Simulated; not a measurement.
# TiPt3 (Pm-3m): projected density of states in Python

Wanted for TiPt3 (Pm-3m): a projected density of states.

All numbers are computed with the Python package of the program. Level of theory: DFT r2SCAN, plane waves, PAW.

## Step 1: The structure

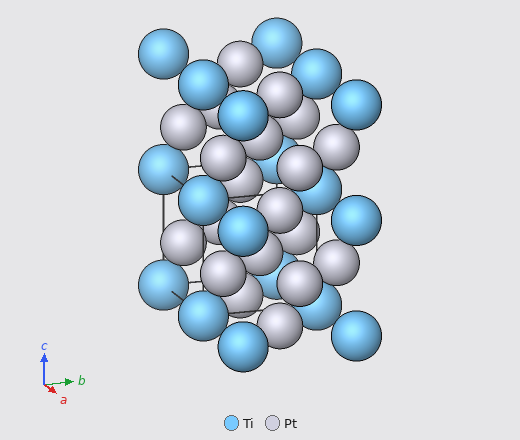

The starting structure, viewed slightly off an axis; titanium blue, platinum light grey. 2×1×2 cells are drawn. Atoms on cell faces are repeated.

The script reads tipt3.cif:

```cif
data_TiPt3
_cell_length_a 3.897000
_cell_length_b 3.897000
_cell_length_c 3.897000
_cell_angle_alpha 90.00000
_cell_angle_beta 90.00000
_cell_angle_gamma 90.00000
_symmetry_space_group_name_H-M 'P 1'
_symmetry_Int_Tables_number 1
loop_
_symmetry_equiv_pos_as_xyz
'x, y, z'
loop_
_atom_site_label
_atom_site_type_symbol
_atom_site_fract_x
_atom_site_fract_y
_atom_site_fract_z
Ti1 Ti    0.000000    0.000000    0.000000
Pt2 Pt    0.000000    0.500000    0.500000
Pt3 Pt    0.500000    0.000000    0.500000
Pt4 Pt    0.500000    0.500000    0.000000
```

## Step 2: The code

The input, pdos.py:

```python
# -*- coding: utf-8 -*-
"""Which atoms and shells make the states of TiPt3."""

from dataclasses import dataclass

import dft as az
from ase.io import read
import matplotlib.pyplot as plt
import numpy as np


@dataclass(frozen=True)
class RunConfig:
    kgrid: tuple[int, ...] = (6, 6, 6)
    functional: str = "r2SCAN"
    occupations: str = "fermi_dirac"
    sigma: float = 0.1
    cutoff: int = 650
    extra_bands: int = 14


opts = RunConfig()

atoms = read("tipt3.cif")
tipt3 = az.Crystal.from_ase(atoms)

calculation = (
    tipt3.calculation()
    .kpoints(*opts.kgrid)
    .functional(opts.functional)
    .occupations(opts.occupations, width=opts.sigma)
    .basis(opts.cutoff)
    .scf(extra_bands=opts.extra_bands)
    .density_of_states(projected=True, energy_step=0.05)
)
done = calculation.run(threads=1, backend="cpu")
r = done.report

dos = done.density_of_states()
energy = np.asarray(dos.energies_ev) - dos.fermi_ev
curves = {}
for site in done.projected_density_of_states().sites:
    for shell in site.shells:
        weight = sum(np.sum(curve.g_bin_mean_per_ev, axis=0) for curve in shell.curves)
        name = f"{site.species} {shell.label}"
        curves[name] = curves.get(name, 0) + weight

window = (energy > -6) & (energy < 6)
fig, ax = plt.subplots(figsize=(5.5, 3.5))
for name, g in curves.items():
    if g[window].max() > 0.05:
        ax.plot(energy[window], g[window], label=name, lw=1)
        print(f"{name:8s} peak {g[window].max():7.3f} states/eV at {energy[window][g[window].argmax()]:6.2f} eV")
ax.set(xlabel="E - E_F (eV)", ylabel="states/eV")
ax.legend(fontsize=7)
fig.tight_layout()
fig.savefig("pdos.png", dpi=100)
```

## Step 3: The input behind the calls

The package turns the script's settings into the engine's input:

```yaml
crystal:
  lattice:
    - [3.897, 0.0, 0.0]
    - [0.0, 3.897, 0.0]
    - [0.0, 0.0, 3.897]
  atoms:
    - { symbol: Ti, position: [0.0, 0.0, 0.0] }
    - { symbol: Pt, position: [0.0, 0.49999999999999994, 0.49999999999999994] }
    - { symbol: Pt, position: [0.49999999999999994, 0.0, 0.49999999999999994] }
    - { symbol: Pt, position: [0.49999999999999994, 0.49999999999999994, 0.0] }
basis:
  ecutwfc: 650.0
kpoints:
  mp_grid:
    grid: [6, 6, 6]
hamiltonian:
  xc: r2scan
scf:
  n_extra_bands: 14
  occupations:
    method: fermi_dirac
    width: 0.1
output:
  dos:
    de: 0.05
    projected: true
```

## Step 4: The run

Launch:

```
$ python pdos.py
```

Output:

```text
Ti 4S    peak   0.502 states/eV at  -1.62 eV
Ti 3D    peak  10.374 states/eV at   0.53 eV
Pt 6S    peak   0.779 states/eV at   1.08 eV
Pt 5D    peak   7.471 states/eV at  -3.62 eV
```

It took 15 s on 1 thread of Arm Neoverse V1, shared host; peak memory 0.67 GiB.

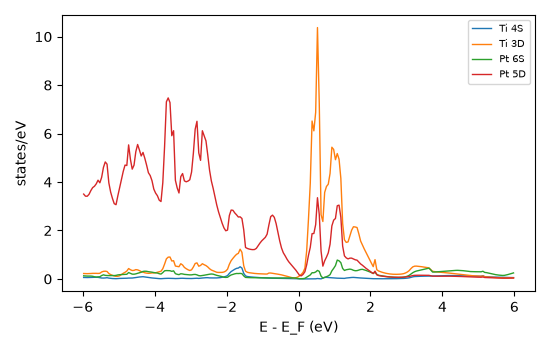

The script's own figure, pdos.png.

Lines on the test bed's own set-up are left out of the output.

A comment line of the script is reworded here; the code is as run.

## Step 5: The run's own record

From the engine's report, whether the script printed it or not:

```
                                                                  item         value
                                                     SCF cycles in all            10
                                                       k-points solved            20
                                                           plane waves          2205
                                                                 bands            47
                                                     valence electrons            66
                                                      free energy (eV)  -40118.42546
                                                      Fermi level (eV)        22.442
lowest empty less highest filled level on the mesh, by band count (eV)        -2.005
```

## Step 6: Summary of results

```
       quantity                                 value
    free energy  -40118.4255 eV (-10029.6064 eV/atom)
gap on the mesh                                  none
```

Filled and empty levels meet on the mesh: no gap at this level. What to keep in mind:
- No spin polarisation was allowed.
- For a metal this k-point mesh is coarse: on a finer one energies can move by several to tens of meV an atom and pressures by half a GPa or more, differences at one mesh by less.
- Peaks are the largest values inside the energy window taken; deeper bands lie outside it.
- Spin-orbit coupling, which matters for elements this heavy, is left out.
- Curves are summed over the cell's atoms. Only shells that the potentials hold have channels, so projections don't add up to the total, least of all where a shell is missing (p of most metals); heights and places of peaks move with the mesh.
- The density of states is complete only as far up as bands were computed.
